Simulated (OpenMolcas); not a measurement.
# A workflow on AlSiNH6O (SMILES O[SiH2][NH][AlH2]), part 3 of 3

OpenMolcas 26.06.

**6. An energy scan at MC-PDFT[tPBE](2,2)/ANO-RCC-VDZP (DKH2, RICD fitting) (run 5)**

Contents of step5.inp:

```
>>> EXPORT MOLCAS_PRINT=2
>>> COPY $CurrDir/step2.RasOrb $Project.RasOrb
>>> ForEach K in (1, 2, 3, 4, 5, 6, 7, 8, 9)

&GATEWAY
 Coord=$CurrDir/point$K.xyz
 Basis=ANO-RCC-VDZP
 Group=NoSym
 RICD

&SEWARD

&RASSCF
 FileOrb=$Project.RasOrb
 Spin=1
 Nactel=2 0 0
 Inactive=23
 Ras2=2
 OrbListing=Nothing

&MCPDFT
 KSDFT=T:PBE
>>> EndDo
```

Launch:

```console
$ export MOLCAS_MEM=1860
$ pymolcas step5.inp > step5.log
```

Output:

```text
--- Start Module: gateway ---

                                              &GATEWAY

                       available to each process: 1.9 GB of memory, 1 thread

++    Symmetry information:
      ---------------------

                    Character Table for C1

                             E
                    a        1  x, y, xy, Rz, z, xz, Ry, yz, Rx, I
--

++    Basis set information:
      ----------------------

      Basis set label: O.ANO-RCC...3S2P1D.

      Electronic valence basis set:
      ------------------
      Associated Effective Charge   8.000000 au
      Associated Actual Charge      8.000000 au
      Nuclear Model: Point charge

      Shell  nPrim  nBasis  Cartesian Spherical Contaminant
         s      14       3        X
         p       9       2        X
         d       4       1                 X

      Basis set label: SI.ANO-RCC...4S3P1D.

      Electronic valence basis set:
      ------------------
      Associated Effective Charge  14.000000 au
      Associated Actual Charge     14.000000 au
      Nuclear Model: Point charge

      Shell  nPrim  nBasis  Cartesian Spherical Contaminant
         s      17       4        X
         p      12       3        X
         d       5       1                 X

      Basis set label: N.ANO-RCC...3S2P1D.

      Electronic valence basis set:
      ------------------
      Associated Effective Charge   7.000000 au
      Associated Actual Charge      7.000000 au
      Nuclear Model: Point charge

      Shell  nPrim  nBasis  Cartesian Spherical Contaminant
         s      14       3        X
         p       9       2        X
         d       4       1                 X

      Basis set label: AL.ANO-RCC...4S3P1D.

      Electronic valence basis set:
      ------------------
      Associated Effective Charge  13.000000 au
      Associated Actual Charge     13.000000 au
      Nuclear Model: Point charge

      Shell  nPrim  nBasis  Cartesian Spherical Contaminant
         s      17       4        X
         p      12       3        X
         d       5       1                 X

      Basis set label: H.ANO-RCC...2S1P.

      Electronic valence basis set:
      ------------------
      Associated Effective Charge   1.000000 au
      Associated Actual Charge      1.000000 au
      Nuclear Model: Point charge

      Shell  nPrim  nBasis  Cartesian Spherical Contaminant
         s       8       2        X
         p       4       1        X
--

++    Molecular structure info:
      -------------------------

                    ************************************************
                    **** Cartesian Coordinates / bohr, angstrom ****
                    ************************************************

     Center  Label                x              y              z                     x              y              z
        1      O1              -3.544743      -1.283447      -2.137962             -1.875797      -0.679171      -1.131361
        2      SI2             -1.199970       0.734213      -1.750758             -0.634997       0.388529      -0.926461
        3      N3               1.199793      -0.694797      -0.123325              0.634903      -0.367671      -0.065261
[... 6 lines of this table left out ...]
       10      H10              4.472987      -1.832224       4.070166              2.367003      -0.969571       2.153839

                    ***************************************
                    *    InterNuclear Distances / bohr    *
                    ***************************************

               1 O1            2 SI2           3 N3            4 AL4           5 H5            6 H6
    1 O1       0.000000
    2 SI2      3.117505        0.000000
    3 N3       5.188052        3.232564        0.000000
    4 AL4      7.834624        5.956791        3.372819        0.000000
[... 5 lines of this table left out ...]
   10 H10     10.155098        8.523626        5.439937        2.991701       11.734208        9.115897

               7 H7            8 H8            9 H9           10 H10
    7 H7       0.000000
    8 H8       5.496012        0.000000
    9 H9       9.027582        7.119033        0.000000
   10 H10     10.269654        5.678942        5.285230        0.000000

                    *******************************************
                    *    InterNuclear Distances / angstrom    *
                    *******************************************

               1 O1            2 SI2           3 N3            4 AL4           5 H5            6 H6
    1 O1       0.000000
    2 SI2      1.649713        0.000000
    3 N3       2.745399        1.710599        0.000000
    4 AL4      4.145904        3.152198        1.784819        0.000000
[... 5 lines of this table left out ...]
   10 H10      5.373846        4.510509        2.878690        1.583140        6.209475        4.823925

               7 H7            8 H8            9 H9           10 H10
    7 H7       0.000000
    8 H8       2.908364        0.000000
    9 H9       4.777190        3.767230        0.000000
   10 H10      5.434467        3.005167        2.796823        0.000000

                    **************************************
                    *    Valence Bond Angles / degree    *
                    **************************************
                          Atom centers                 Phi
                      6 H6       2 SI2      7 H7       109.68
                      9 H9       4 AL4     10 H10      124.32
--

            Nuclear Potential Energy            208.42605146 au

--- Stop Module: gateway /rc=_RC_ALL_IS_WELL_ ---
--- Module gateway spent 1 second ---

[... 138 lines left out ...]
      Convergence after 13 iterations
[... 12 lines left out ...]
      conf/sym  11     Coeff  Weight
[... 14 lines left out ...]
      RASSCF energy for state  1                   -664.94837708
[... 42 lines left out ...]
      Dipole Moment (debye):
[... 114 lines left out ...]
      Wave function energy weight                0.00
[... 278 lines left out ...]
      Nuclear repulsion energy =  207.76327422
[... 89 lines left out ...]
      printout of CI-coefficients larger than  0.05 for root  1
[... 9 lines left out ...]
      *                                                    Final results                                                     *
[... 19 lines left out ...]
::    RASSCF root number  1 Total energy:   -664.96082015
[... 88 lines left out ...]
      Spin density orbitals for root   1 are written to the SPDORB.1 file
[... 117 lines left out ...]
      Total MCPDFT energy for state   1                                  -666.31273483
[... 295 lines left out ...]
      Convergence after 12 iterations
[... 12 lines left out ...]
      conf/sym  11     Coeff  Weight
[... 14 lines left out ...]
      RASSCF energy for state  1                   -664.95425147
[... 42 lines left out ...]
      Dipole Moment (debye):
[... 114 lines left out ...]
      Wave function energy weight                0.00
[... 278 lines left out ...]
      Nuclear repulsion energy =  206.47893856
[... 89 lines left out ...]
      printout of CI-coefficients larger than  0.05 for root  1
[... 9 lines left out ...]
      *                                                    Final results                                                     *
[... 19 lines left out ...]
::    RASSCF root number  1 Total energy:   -664.92887668
[... 88 lines left out ...]
      Spin density orbitals for root   1 are written to the SPDORB.1 file
[... 117 lines left out ...]
      Total MCPDFT energy for state   1                                  -666.28149302
[... 295 lines left out ...]
      Convergence after 13 iterations
[... 12 lines left out ...]
      conf/sym  11     Coeff  Weight
[... 14 lines left out ...]
      RASSCF energy for state  1                   -664.88874709
[... 42 lines left out ...]
      Dipole Moment (debye):
[... 114 lines left out ...]
      Wave function energy weight                0.00
[... 278 lines left out ...]
      Nuclear repulsion energy =  204.92087989
[... 89 lines left out ...]
      printout of CI-coefficients larger than  0.05 for root  1
[... 9 lines left out ...]
      *                                                    Final results                                                     *
[... 19 lines left out ...]
::    RASSCF root number  1 Total energy:   -664.84653600
[... 88 lines left out ...]
      Spin density orbitals for root   1 are written to the SPDORB.1 file
[... 117 lines left out ...]
      Total MCPDFT energy for state   1                                  -666.18874494
[... 295 lines left out ...]
      Convergence after 17 iterations
[... 12 lines left out ...]
      conf/sym  11     Coeff  Weight
[... 14 lines left out ...]
      RASSCF energy for state  1                   -664.81570355
[... 42 lines left out ...]
      Dipole Moment (debye):
[... 115 lines left out ...]
      Wave function energy weight                0.00
[... 278 lines left out ...]
      Nuclear repulsion energy =  203.39520387
[... 89 lines left out ...]
      printout of CI-coefficients larger than  0.05 for root  1
[... 9 lines left out ...]
      *                                                    Final results                                                     *
[... 19 lines left out ...]
::    RASSCF root number  1 Total energy:   -664.79917367
[... 89 lines left out ...]
      Spin density orbitals for root   1 are written to the SPDORB.1 file
[... 117 lines left out ...]
      Total MCPDFT energy for state   1                                  -666.11847688
[... 295 lines left out ...]
      Convergence after 18 iterations
[... 12 lines left out ...]
      conf/sym  11     Coeff  Weight
[... 14 lines left out ...]
      RASSCF energy for state  1                   -664.79385681
[... 42 lines left out ...]
      Dipole Moment (debye):
[... 26 lines left out ...]
      Total       -0.4843   1.0861  -0.8718   0.6873   0.0056  -0.1657  -0.1553   0.2314  -0.1661  -0.1672
--

      Natural Bond Order analysis for root number:  1

++    Natural Bond Order analysis
      ---------------------------
      Based on LoProp computed density
      -------------------------------------------------------------------------------------
      Atom A       Atom B       Bond Order | Atom A       Atom B       Bond Order
        SI2          H6             0.776  |   AL4          H9             0.797
        AL4          H10            0.794  |
      -------------------------------------------------------------------------------------
      NBO located      4.733 electrons involved in    3 bonds.
      NBO located      0.999 non-bonded electrons on atom O1
      NBO located      0.955 non-bonded electrons on atom SI2
      NBO located      1.000 non-bonded electrons on atom SI2
      NBO located      1.000 non-bonded electrons on atom SI2
      NBO located      0.998 non-bonded electrons on atom SI2
      NBO located      0.998 non-bonded electrons on atom SI2
      NBO located      0.997 non-bonded electrons on atom N3
      NBO located      0.949 non-bonded electrons on atom AL4
      NBO located      0.985 non-bonded electrons on atom AL4
      NBO located      0.998 non-bonded electrons on atom AL4
      NBO located      1.000 non-bonded electrons on atom AL4
      NBO located      0.999 non-bonded electrons on atom AL4
      The remaining   10.406 electrons are to be considered as diffuse
--

--

      Average orbitals are written to the RASORB file
      Natural orbitals for root   1 are written to the RASORB.1 file
      Spin density orbitals for root   1 are written to the SPDORB.1 file

--- Stop Module: rasscf /rc=_RC_ALL_IS_WELL_ ---
--- Module rasscf spent 7 seconds ---

--- Start Module: mcpdft ---

                                              &MCPDFT

                       available to each process: 1.9 GB of memory, 1 thread

 ###############################################################################
 ###    WARNING: Deprecation warning: KSDF should be replaced                ###
 ###    with FUNC keyword                                                    ###
 ###############################################################################

++    Wave function specifications:
      -----------------------------

      Number of closed shell electrons          46
      Number of electrons in active shells       2
      Max number of holes in RAS1 space          0
      Max nr of electrons in RAS3 space          0
      Number of inactive orbitals               23
      Number of active orbitals                  2
      Number of secondary orbitals              69
      Spin quantum number                      0.0
      State symmetry                             1
      Number of CSFs                             3
      Number of RASSCF root(s) available         1
--

++    Orbital specifications:
      -----------------------

      Symmetry species                           1
                                                 a
      Frozen orbitals                            0
      Inactive orbitals                         23
      Active orbitals                            2
      RAS1 orbitals                              0
      RAS2 orbitals                              2
      RAS3 orbitals                              0
      Secondary orbitals                        69
      Deleted orbitals                           0
      Number of basis functions                 94
--

++    MCPDFT specifications:
      ----------------------

      Cholesky decomposition                     On
      Type of calculation                        MC-PDFT
      On-Top Functional                          T:PBE
      Exchange scaling factor                    1.00
      Correlation scaling factor                 1.00
      Wave function energy weight                0.00
--

      Numerical integration parameters
      --------------------------------
      Radial quadrature type:                         MHL
      Size of radial grid:                            75
      Lebedev angular grid:                           29
      Angular grid pruned with the crowding factor:  3.00E+00
                                 and fading factor:  6.00E+00
      Screening threshold for integral computation:   1.00E-11
      Radial quadrature accuracy:                     1.00E-25
      Maximum batch size:                             128
      AO values are stored on disk

++    DFT functional specifications:
      ------------------------------
      Using Libxc version: 6.2.2
      Please cite the following reference:
      S. Lehtola, C. Steigemann, M. J.T. Oliveira, and M. A.L. Marques.,  SoftwareX 7, 1–5 (2018) doi:10.1016/j.softx.2017.11.002

      * Perdew, Burke & Ernzerhof
        - J. P. Perdew, K. Burke, and M. Ernzerhof.,  Phys. Rev. Lett. 77, 3865 (1996) doi:10.1103/PhysRevLett.77.3865
        - J. P. Perdew, K. Burke, and M. Ernzerhof.,  Phys. Rev. Lett. 78, 1396 (1997) doi:10.1103/PhysRevLett.78.1396
      * Perdew, Burke & Ernzerhof
        - J. P. Perdew, K. Burke, and M. Ernzerhof.,  Phys. Rev. Lett. 77, 3865 (1996) doi:10.1103/PhysRevLett.77.3865
        - J. P. Perdew, K. Burke, and M. Ernzerhof.,  Phys. Rev. Lett. 78, 1396 (1997) doi:10.1103/PhysRevLett.78.1396
--
   File JOBOLD not found -- use JOBIPH.
      The MO-coefficients are taken from the file:
      JOBIPH
 Reference MC-SCF energies taken from JOBIPH

++    MC-PDFT RESULTS, STATE 0001
      ---------------------------

      MCSCF reference energy                                             -664.79385681

      Integrated total density:                                                 48.000
      Integrated alpha density before functional transformation:                24.000
      Integrated  beta density before functional transformation:                24.000
      Integrated alpha density  after functional transformation:                24.973
      Integrated  beta density  after functional transformation:                23.027
      Integrated alpha tau     before functional transformation:                 0.000
      Integrated  beta tau     before functional transformation:                 0.000
      Integrated alpha tau      after functional transformation:                 0.000
      Integrated  beta tau      after functional transformation:                 0.000
      NOTE:
      Densities after transformation are intermediate quantities
      and should not be interpreted as real spin densities

      Exchange energy scaling factor                                          1.000000
      Correlation energy scaling factor                                       1.000000

      Integrated alpha exchange energy                                      -28.204086
      Integrated beta  exchange energy                                      -27.232009
      Integrated  correlation   energy                                       -1.628113

      Nuclear Repulsion energy                                            202.51511544
      CASSCF contribution energy                                         -609.04501569
      On-top energy                                                       -57.06420844

      Total MCPDFT energy for state   1                                  -666.10922414
--

::    MCPDFT root number  1 Total energy:   -666.10922414

--- Stop Module: mcpdft /rc=_RC_ALL_IS_WELL_ ---
--- Module mcpdft spent 2 seconds ---

>>> END FOREACH

.##################.
.# Happy landing! #.
.##################.

    Timing: Wall=111.49 User=98.63 System=8.95
```

Run time: 1.9 min. Hardware: 1 thread of AMD EPYC 7R43 (Zen 3), shared host.

The scan, from its lowest point:

```tsv
H5–O1 (Å)	energy (kJ/mol)
0.862	35.9
0.958	0.0
1.054	15.3
1.198	82.0
1.389	194.4
1.629	325.5
1.916	438.4
2.299	510.0
2.874	534.3
```

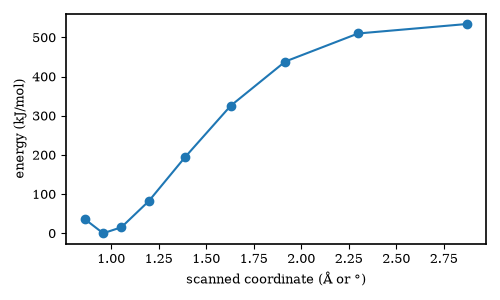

Energy along the scan.

**7. What came out**

The summary covers parts 1 to 3.

| quantity | value |
| --- | --- |
| run 1, HF/ANO-RCC-MB: total energy | -664.57937 Eh |
| run 1, HF/ANO-RCC-MB: dipole moment | 1.75 D |
| run 1, HF/ANO-RCC-MB: HOMO energy | -11.54 eV |
| run 1, HF/ANO-RCC-MB: LUMO energy | 1.89 eV |
| run 1, HF/ANO-RCC-MB: HOMO–LUMO gap | 13.43 eV |
| run 2, CASSCF(2,2)/ANO-RCC-VDZP: total energy | -664.96082 Eh |
| run 2, CASSCF(2,2)/ANO-RCC-VDZP: dipole moment (CASSCF density) | 1.24 D |
| run 3, CASPT2(2,2)/ANO-RCC-VDZP: lowest energy of the scan | -665.48001 Eh |
| run 4, SC-NEVPT2(2,2)/ANO-RCC-VDZP: lowest energy of the scan | -665.48019 Eh |
| run 5, MC-PDFT[tPBE](2,2)/ANO-RCC-VDZP: lowest energy of the scan | -666.31273 Eh |

What this shows: Mulliken charges (run 2, CASSCF(2,2)/ANO-RCC-VDZP) run from -0.72 on N3 to +1.05 on Si2; they depend strongly on the basis.
